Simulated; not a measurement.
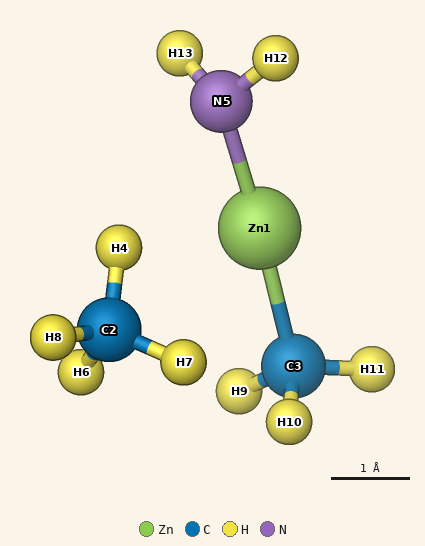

Fig. 1: The input geometry (ball-and-stick view, seen at a tilt; atoms are numbered from 1 in the order of the input). Sticks mark near contacts.

# C2H9NZn: single-point calculation

C2H9NZn, computed with RKS PBE0-D4/def2-TZVPP.

The geometry is the product side of a reaction. The reaction was set up to form Zn1–N5 and C2–H4 and to break Zn1–C2 and H4–N5 (atoms counted from 1 in the order of the input); sticks are drawn by distance alone. The geometry comes from this level: PBE0-D4/def2-TZVP.

Input file:
```yaml
crystal:
  periodic: [false, false, false]
  atoms:
    - {symbol: Zn, position_ang: [-0.766232, 0.932461, -0.610520]}
    - {symbol: C, position_ang: [1.497825, -1.136587, 1.164853]}
    - {symbol: C, position_ang: [-1.728653, -0.603762, -1.265174]}
    - {symbol: H, position_ang: [1.480969, -0.045924, 1.168418]}
    - {symbol: N, position_ang: [0.211670, 2.310524, 0.082887]}
    - {symbol: H, position_ang: [0.518875, -1.521797, 1.452336]}
    - {symbol: H, position_ang: [1.747586, -1.497583, 0.166582]}
    - {symbol: H, position_ang: [2.245708, -1.493756, 1.872712]}
    - {symbol: H, position_ang: [-2.576775, -0.832615, -0.615009]}
    - {symbol: H, position_ang: [-1.079200, -1.481805, -1.291976]}
    - {symbol: H, position_ang: [-2.114290, -0.432049, -2.272428]}
    - {symbol: H, position_ang: [0.816851, 2.828826, -0.538168]}
    - {symbol: H, position_ang: [-0.254435, 2.973867, 0.685588]}
basis:
  gaussian: {orbitals: def2-TZVPP}
hamiltonian: {xc: pbe0, dispersion: d4}
output: {orbitals: {seedname: orbitals}}
```

Command:
```bash
dft run in.yaml --threads 8 --pin off --events-out ev --progress --plain --max-ram 19148MiB
```

The program's output:
```
Functional definition: PBE0
  name "PBE0"
  cite "Adamo & Barone, J. Chem. Phys. 110, 6158 (1999) doi:10.1063/1.478522"
  cite "Perdew, Burke & Ernzerhof, Phys. Rev. Lett. 77, 3865 (1996) doi:10.1103/PhysRevLett.77.3865"
  parent pbe
  parameter a = 0.25
  parameter kappa = 0.804
  parameter beta = 0.06672455060314922
  exchange = (1 - a)*pbe_x(kappa = kappa, mu = beta*pi^2/3) + a*exact_x
  correlation = pbe_c(beta = beta)
1630 factors; their error is unknown
mean field evaluation 1: about -52103.0380 eV, gradient 9.8e1 eV
mean field evaluation 2: about -52079.5305 eV, gradient 1.5e2 eV
mean field evaluation 4: about -52121.0224 eV, gradient 8.1e0 eV
mean field evaluation 8: about -52121.1515 eV, gradient 3.5e-1 eV
mean field evaluation 16: about -52121.2279 eV, gradient 7.2e-5 eV
mean field -52121.22794894 eV, -1915.4197980865 hartree, gradient 7.2e-5 eV, S^2 0.000000; 0 other end points of the search recorded, 0 dependent functions left out
reference -52121.22798715 eV, -1915.4197994906 hartree; 29, 29 occupied and 254, 254 virtual orbitals, 1630 factors
Total energy: -52121.37660751 eV, -1915.4252611881 hartree
```

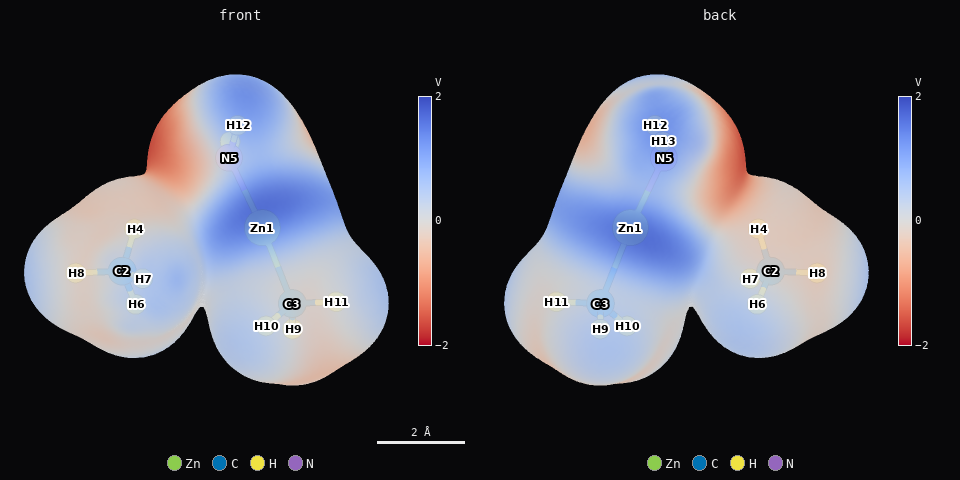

Fig. 2: The electrostatic potential painted on the density surface at 0.002 e/bohr³, seen at a tilt and from behind; the colour scale runs from red (negative) to blue (positive). A positive charge is drawn to the negative regions and a negative charge to the positive ones.

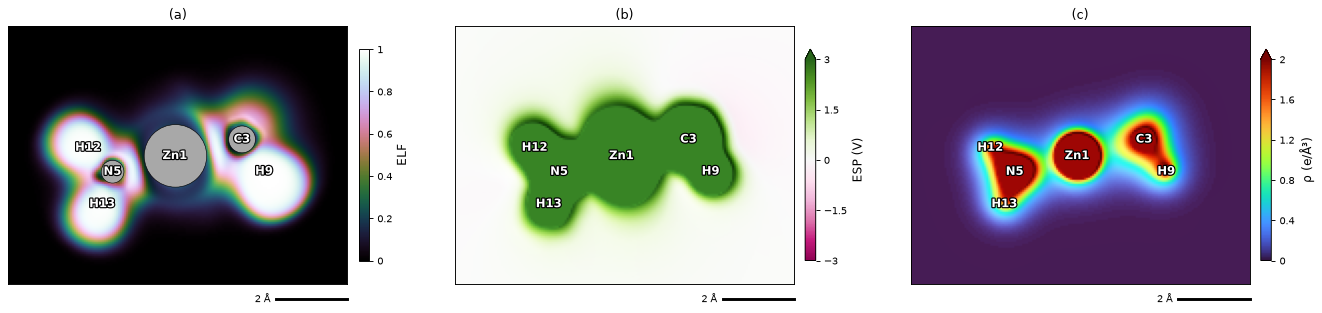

Fig. 3: (a) ELF; (b) electrostatic potential; (c) total electron density on the plane of atoms Zn1, C3 and H9. Grey discs, where drawn, cover atomic cores. The section cuts through Zn, C, N and H sites. Zn–N (1.83 Å): ρ at the midpoint is about 0.91 e/Å³; the ELF peaks at about 0.85 in the valence shell of N, 0.6 Å from its nucleus, and is about 0.30 at the midpoint. C–Zn (1.93 Å): ρ at the midpoint is about 0.8 e/Å³; the ELF peaks at about 0.90 in the valence shell of C, 0.7 Å from its nucleus, and is about 0.45 at the midpoint. N–H (1.01 Å): ρ is about 2.8 e/Å³ halfway, with its minimum of 2.3 e/Å³ about 0.8 Å from N; the ELF climbs to about 1 towards the hydrogen, as it does in any bond to H; a covalent bond by its length.

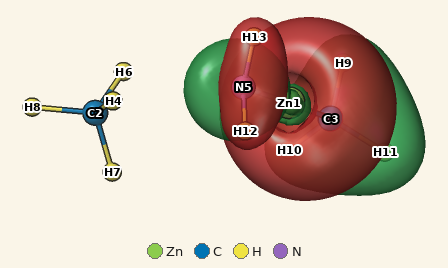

Fig. 4: One frontier orbital at ±0.08 Å⁻³ᐟ² (green and red are the two phases), seen from the side. The HOMO−1, at −8.02 eV. By Hirshfeld shares it lies mainly on C3 (45 %), Zn1 (25 %) and N5 (10 %).

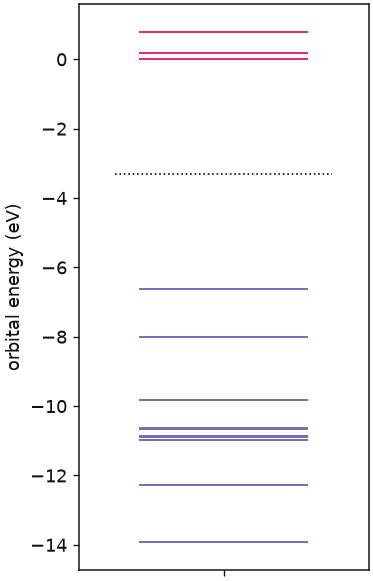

Fig. 5: Orbital energies near the frontier; the dotted line parts filled from empty levels, and levels within 0.02 eV of each other stand side by side. Highest filled −6.62 eV, lowest empty 0.01 eV, 6.63 eV apart.

Results in brief:

| quantity | value |
| --- | --- |
| outcome | converged |
| total energy | −52121.3766 eV |
| mean-field energy | −52121.2280 eV |
| dispersion energy | −0.1486 eV |
| SCF solution under orbital rotations | stable |
| HOMO | −6.62 eV |
| LUMO | 0.01 eV |
| hardware | 8 threads of Arm Neoverse V1, 23 GiB of memory available, shared host |
| wall time | 2.3 s (CPU time 16 s) |
| peak memory | 0.79 GiB |
